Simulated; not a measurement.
# How CaSe (Fm-3m) expands on warming, part 2 of 2

Aim: the lattice, expansion, heat capacity and bulk modulus of CaSe as it warms.

What experiment has found for this phase:
- heat capacity C_P per formula unit 48.1 J/mol/K near room temperature (given in “High-Throughput Prediction of Finite-Temperature Properties using the Quasi-Harmonic Approximation”, 2016, arXiv:1603.06924)

DFT r2SCAN, scalar-relativistic, plane waves, PAW.

So far. Step 2 (A first coarse run): The start is under 0.62 GPa at this level and looks like an insulator or semiconductor on this mesh. Step 4 (Relaxing to small residual forces and stress): The residual pressure is -0.0043 GPa, small enough for phonons. The relaxed cell has a = 5.935 Å (conventional setting).

The database entry behind the starting cell differs from later determinations by our own check (0.1 to 0.3 % short, probably kX units), so it need not match the best structure at ambient conditions.

**5. The quasi-harmonic study**

Thermal expansion follows from how the free energy of the vibrations (and of the electrons in a metal) changes with strain, so the program makes strained cells, their phonons and a fit in one run.

Contents of input.yaml:

```yaml
crystal:
  lattice:
    - [0.0, 2.967390835, 2.967390835]
    - [2.967390835, 0.0, 2.967390835]
    - [2.967390835, 2.967390835, 0.0]
  atoms:
    - { symbol: Ca, position: [0.0, 0.0, 0.0] }
    - { symbol: Se, position: [0.5, 0.5, 0.5] }
kpoints:
  mp_grid: { grid: [8, 8, 8] }
hamiltonian:
  xc: r2scan
scf:
  occupations: { method: fixed }
  lower_state_search: "off"
output:
  eigenvalues: true
phonons:
  method: dfpt
  qmesh: [4, 4, 4]
  temperatures: { t_max: 800.0, t_step: 50 }
  thermal_expansion: {}
```

Command:

```sh
$ dft run input.yaml --threads 4 --pin off --max-ram 16384MiB --backend cpu --events-out ev --progress --plain --runs-dir out
```

Numbers of over 12 decimals in the logs are rounded to 6 here.

The log of the run:

```text
[...]
Crystal: 2 atoms, lattice volume = 52.258 Å³
Basis set: ecut = 580 eV, 1639 PW (Γ), exchange–correlation on 216×216×216 points (216 copies of the dense FFT grid, shifted against one another)
Bands: 17, of which v1, the nominal top of the filled ones, is band 13 counted from 1 (12 counted from 0)
Symmetry: 48 space group operations
[...]
k-points: 29 of 512
[...]
SCF iter   1: F=-7304.435040 eV  HF=-7304.413864 eV  |F-HF|=2.12e-2  |Δ(HF+E_count)|=         —  Δρ=5.72e-3  dr2=2.56e-2  dr2_τ=8.96e-3  ethr=1.77e-3  ⟨swp⟩=4.2  Hψ=2509  notcnv=0  defer=21
[...]
SCF iter   8: F=-7304.449696 eV  HF=-7304.449696 eV  |F-HF|=1.27e-11  |Δ(HF+E_count)|=  5.07e-10  Δρ=1.08e-7  dr2=4.69e-12  dr2_τ=2.73e-13  ethr=1.00e-12  ⟨swp⟩=6.6  Hψ=3335  notcnv=0
SCF 1 converged in 8 iterations: F = -7304.449696 eV  dr2 = 4.69e-12
[...]
relax step   1: F+E_penalty+E_count = -7304.44969639 eV  Δ(F+E_penalty+E_count) = +0.000e0 eV  max|allowed force component| = 6.574e-30 eV/Å  Δτ_max = 0.0000 Å  (8 SCF iters, accepted)
SCF converged after 8 iterations
Free energy (F): -7304.449696 eV
[...]
Internal energy: -7304.449696 eV  (E = F + TS)
E sigma→0 (E₀):  -7304.449696 eV
Fermi energy:    6.701269 eV
[...]
--- Stress (GPa, compression-positive) ---
       -0.005453       0.000000      -0.000000
        0.000000      -0.005453       0.000000
       -0.000000       0.000000      -0.005453
  P = ⅓ Tr σ = -0.0055 GPa (-0.055 kbar)
--- Band table (eV; the first three rows and the last of 29) ---
  k-point 0: bands = [... 9 lower, -5.4535, 6.7013, 6.7013, 6.7013, 10.7861, 10.9258, 10.9258, 10.9258]
  k-point 1: bands = [... 9 lower, -5.3600, 5.9823, 6.4746, 6.4746, 10.8902, 11.1422, 11.1422, 11.6683]
  k-point 2: bands = [... 9 lower, -5.1227, 4.7581, 6.0279, 6.0279, 10.9949, 11.6746, 11.6746, 12.9224]
  k-point 28: bands = [... 9 lower, -4.7737, 4.7338, 4.7338, 5.0582, 11.6278, 11.6278, 12.5636, 13.0384]
── thermal expansion: 3 new cells, 3 in all ──
thermal expansion: relaxation of cell 2
thermal expansion: relaxation of cell 3
── thermal expansion: 2 new cells, 5 in all ──
thermal expansion: relaxation of cell 4
thermal expansion: phonons of cell 4
thermal expansion: relaxation of cell 5
thermal expansion: phonons of cell 5
── thermal expansion: 5 new cells, 10 in all ──
thermal expansion: relaxation of cell 6
thermal expansion: relaxation of cell 7
thermal expansion: relaxation of cell 8
thermal expansion: relaxation of cell 9
thermal expansion: relaxation of cell 10
thermal expansion: phonons of cell 6
thermal expansion: phonons of cell 7
--- Relaxed structure (1 steps of the walk, 1 accepted, 0 SCFs on fresh bases) ---
  F+E_penalty+E_count = -7304.44969639 eV   max|allowed force component| = 6.574e-30 eV/Å
  atoms:
    - { symbol: Ca, position: [0.0, 0.0, 0.0] }
    - { symbol: Se, position: [0.500000, 0.500000, 0.500000] }
--- Thermal expansion: 10 cells in 3 rounds, 0 GPa ---
  no lower state was looked for at cell 4: scf.lower_state_search: off
  without vibrations: a 4.19637, b 4.19637, c 4.19637 Å, V 52.2526 Å³, B 51.98 GPa
  at 0 K: a 4.20372, b 4.20372, c 4.20372 Å, V 52.5274 Å³, B 51.25 GPa
  zero-point expansion: a +0.175, b +0.175, c +0.175, V +0.526 %
      T/K        a/Å        b/Å        c/Å       V/Å³ | expansion of a, b, c, V (1e-6/K)   | that of V in the mean from 25 °C | C_P, C_V (J/mol K of the cell) | B_T, B_S (GPa)
     0.00    4.20372    4.20372    4.20372    52.5274 |    0.00    0.00    0.00    0.00 |   31.04 |     0.000     0.000 |    51.25    51.25
   100.00    4.20546    4.20546    4.20546    52.5926 |    9.96    9.96    9.96   29.87 |   40.50 |    34.263    34.120 |    50.78    51.00
   200.00    4.21069    4.21069    4.21069    52.7893 |   13.97   13.97   13.97   41.91 |   43.96 |    45.595    45.039 |    49.74    50.35
   298.15    4.21677    4.21677    4.21677    53.0180 |   15.25   15.25   15.25   45.74 |       - |    48.604    47.636 |    48.64    49.63
   350.00    4.22015    4.22015    4.22015    53.1458 |   15.68   15.68   15.68   47.04 |   46.47 |    49.439    48.248 |    48.05    49.24
   450.00    4.22692    4.22692    4.22692    53.4020 |   16.36   16.36   16.36   49.08 |   47.69 |    50.534    48.899 |    46.88    48.44
   550.00    4.23397    4.23397    4.23397    53.6697 |   16.97   16.97   16.97   50.92 |   48.80 |    51.337    49.232 |    45.67    47.63
   650.00    4.24129    4.24129    4.24129    53.9486 |   17.58   17.58   17.58   52.75 |   49.88 |    52.035    49.424 |    44.44    46.78
   750.00    4.24889    4.24889    4.24889    54.2390 |   18.22   18.22   18.22   54.66 |   50.97 |    52.703    49.544 |    43.16    45.92
   800.00    4.25280    4.25280    4.25280    54.3888 |   18.55   18.55   18.55   55.66 |   51.52 |    53.039    49.587 |    42.51    45.47
  the static fit leaves 0.001 meV an atom of the energies and, of the stresses, 0.000 GPa of each cell's largest along a strain (root mean squares over the cells), whose Pulay part it has at -0.006 GPa
  vibrations' free energy: its fit passes through its cells
  the electrons' free energy at temperature is not in it: every band gap is over 0.83 eV
  free energies summed between the sampled wave vectors
  estimated error of the fitted expansion in any direction: up to 0.028e-6/K, at 800 K, with few degrees of freedom (an estimate, not a bound: it was exceeded on models of known expansion)
  by sums over the sampled wave vectors an expansion of the volume parts by up to 0.22e-6/K
  by a static energy of one degree less an expansion of the volume parts by up to 0.06e-6/K
  band gaps on the cells' k-points are 2.445 to 2.674 eV
```

The job ended after 1.6 h (4 threads of Arm Neoverse V1, shared host; peak memory 4.3 GiB; 6.5 h of CPU time).

This step gave:

| Item | Value |
| --- | --- |
| pressure | -0.005453 GPa |
| volume expansion coefficient at 298 K | 45.74 1e-6/K |
| C_P at 298 K | 24.30 J/mol-atom/K |
| entropy at 298 K | 35.28 J/mol-atom/K |
| isothermal bulk modulus at 298 K | 48.64 GPa |
| Grüneisen parameter at 298 K | 1.491 |
| volume at 298 K | 26.51 Å³/atom |
| principal linear expansion coefficients at 298 K | 15.25, 15.25, 15.25 1e-6/K |

Strained cells of the study; zero-point energy where phonons were solved; the pressures are stresses at a fixed cutoff and can carry an offset from the finite basis. Expansion cells, by row:

```tsv
cell	|a| (Å)	|b| (Å)	|c| (Å)	V (Å³/atom)	E - E_lowest (meV/atom)	pressure, compression positive (GPa)	gap (eV)	zero-point energy (meV/atom)
1	4.197	4.197	4.197	26.13	0	-0.012	2.517	-
2	4.23	4.23	4.23	26.76	2.403	-1.194	2.57	-
3	4.163	4.163	4.163	25.51	2.442	1.293	2.46	-
4	4.197	4.197	4.197	26.13	0	-0.017	2.517	28.18
5	4.218	4.218	4.218	26.53	0.964	-0.77	2.551	27.52
6	4.246	4.246	4.246	27.07	5.193	-1.718	2.594	26.63
7	4.271	4.271	4.271	27.55	11.5	-2.478	2.63	25.86
8	4.155	4.155	4.155	25.36	3.824	1.636	2.445	-
9	4.176	4.176	4.176	25.74	0.933	0.785	2.482	-
10	4.305	4.305	4.305	28.22	23.78	-3.419	2.674	-
```

Quasi-harmonic; a, b, c are the run's own cell vectors. Expansion, by row:

```tsv
T (K)	a (Å)	b (Å)	c (Å)	alpha (deg)	beta (deg)	gamma (deg)	cell volume (Å³/cell)	alpha_a (1e-6/K)	alpha_b (1e-6/K)	alpha_c (1e-6/K)	alpha_V (1e-6/K)	C_P (J/mol-atom/K)	C_V (J/mol-atom/K)	S (J/mol-atom/K)	B_T (GPa)	B_S (GPa)	Grueneisen	extrapolation	fit error (1e-6/K)
0	4.204	4.204	4.204	60	60	60	52.53	0	0	0	0	0	0	0	51.25	51.25	-	0	0
50	4.204	4.204	4.204	60	60	60	52.54	3.78	3.78	3.78	11.34	7.562	7.556	3.104	51.17	51.21	1.215	0	0
100	4.205	4.205	4.205	60	60	60	52.59	9.96	9.96	9.96	29.87	17.13	17.06	11.73	50.78	51	1.408	0	0
150	4.208	4.208	4.208	60	60	60	52.68	12.67	12.67	12.67	38	21.04	20.86	19.53	50.28	50.69	1.453	0	0.01
200	4.211	4.211	4.211	60	60	60	52.79	13.97	13.97	13.97	41.91	22.8	22.52	25.85	49.74	50.35	1.471	0	0.01
250	4.214	4.214	4.214	60	60	60	52.9	14.73	14.73	14.73	44.2	23.74	23.36	31.05	49.19	49.99	1.483	0	0.01
298.1	4.217	4.217	4.217	60	60	60	53.02	15.25	15.25	15.25	45.74	24.3	23.82	35.28	48.64	49.63	1.491	0	0.01
300	4.217	4.217	4.217	60	60	60	53.02	15.26	15.26	15.26	45.79	24.32	23.83	35.43	48.62	49.62	1.492	0	0.01
350	4.22	4.22	4.22	60	60	60	53.15	15.68	15.68	15.68	47.04	24.72	24.12	39.21	48.05	49.24	1.499	0	0.01
400	4.223	4.223	4.223	60	60	60	53.27	16.03	16.03	16.03	48.1	25.02	24.32	42.53	47.47	48.84	1.506	0	0.01
450	4.227	4.227	4.227	60	60	60	53.4	16.36	16.36	16.36	49.08	25.27	24.45	45.5	46.88	48.44	1.513	0	0.01
500	4.23	4.23	4.23	60	60	60	53.53	16.67	16.67	16.67	50.01	25.48	24.55	48.17	46.28	48.04	1.52	0	0.01
550	4.234	4.234	4.234	60	60	60	53.67	16.97	16.97	16.97	50.92	25.67	24.62	50.61	45.67	47.63	1.527	0	0.01
600	4.238	4.238	4.238	60	60	60	53.81	17.28	17.28	17.28	51.83	25.85	24.67	52.85	45.06	47.21	1.534	0	0.01
650	4.241	4.241	4.241	60	60	60	53.95	17.58	17.58	17.58	52.75	26.02	24.71	54.92	44.44	46.78	1.541	0	0.02
700	4.245	4.245	4.245	60	60	60	54.09	17.9	17.9	17.9	53.69	26.18	24.75	56.86	43.8	46.35	1.548	0	0.02
750	4.249	4.249	4.249	60	60	60	54.24	18.22	18.22	18.22	54.66	26.35	24.77	58.67	43.16	45.92	1.555	0	0.02
800	4.253	4.253	4.253	60	60	60	54.39	18.55	18.55	18.55	55.66	26.52	24.79	60.38	42.51	45.47	1.563	0	0.03
```

Expansion coefficient against temperature; values in 1e-6/K:

```tsv
temperature (K)	volume	principal 1
0	0	0
50	11.3	3.78
100	29.9	9.96
150	38	12.7
200	41.9	14.0
250	44.2	14.7
298	45.7	15.2
300	45.8	15.3
350	47.0	15.7
400	48.1	16.0
450	49.1	16.4
500	50.0	16.7
550	50.9	17.0
600	51.8	17.3
650	52.8	17.6
700	53.7	17.9
750	54.7	18.2
800	55.7	18.6
```

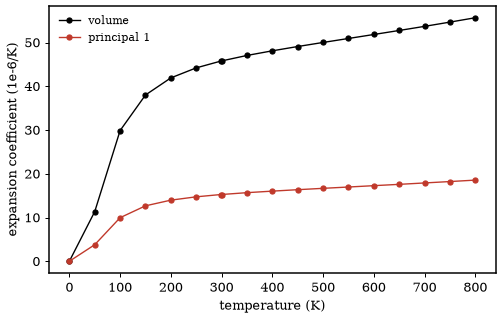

Expansion coefficient, plotted against temperature.

At 298 K the volume expansion is 45.7 × 10⁻⁶/K and B_T is 48.6 GPa. The program raised the cutoff to 580 eV by itself: with no cutoff typed, the study takes about 1.16 times the default for its relaxations and scales it with the volume for the phonons.

**6. Results**

| Item | Value |
| --- | --- |
| settings of these figures | r2SCAN, 580 eV, k 8×8×8, q 4×4×4 |
| volume expansion coefficient at 298 K | 45.74 1e-6/K |
| C_P at 298 K | 24.30 J/mol-atom/K |
| entropy at 298 K | 35.28 J/mol-atom/K |
| isothermal bulk modulus at 298 K | 48.64 GPa |
| Grüneisen parameter at 298 K | 1.491 |
| volume at 298 K | 26.51 Å³/atom |
| principal linear expansion coefficients at 298 K | 15.25, 15.25, 15.25 1e-6/K |

What this shows: Near room temperature CaSe expands by 45.7 × 10⁻⁶/K in volume by r2SCAN, with C_P = 24.3 J/(mol K) per mole of atoms and B_T = 48.6 GPa. C_P at room temperature is 97 % of the classical 3R an atom. A measured heat capacity per formula unit near room temperature is 48.1 J/mol/K (arXiv:1603.06924); the calculated 48.6 J/mol/K differs by +1 %. The PAW files were made for PBE and are used here under another functional, for which the program regenerates the frozen cores.

[Logs are printed without paths, hosts, clocks, repeated set-up lines and the standing remarks that a program may print on its own settings, such as how far it seeks lower states.]

[Hosts, paths, dates, database ids (printed as entryN), source tags and the programs' standing remarks are cut or masked in the printed files.]

[A step with changed settings may run another functional than the one named; its input shows which.]
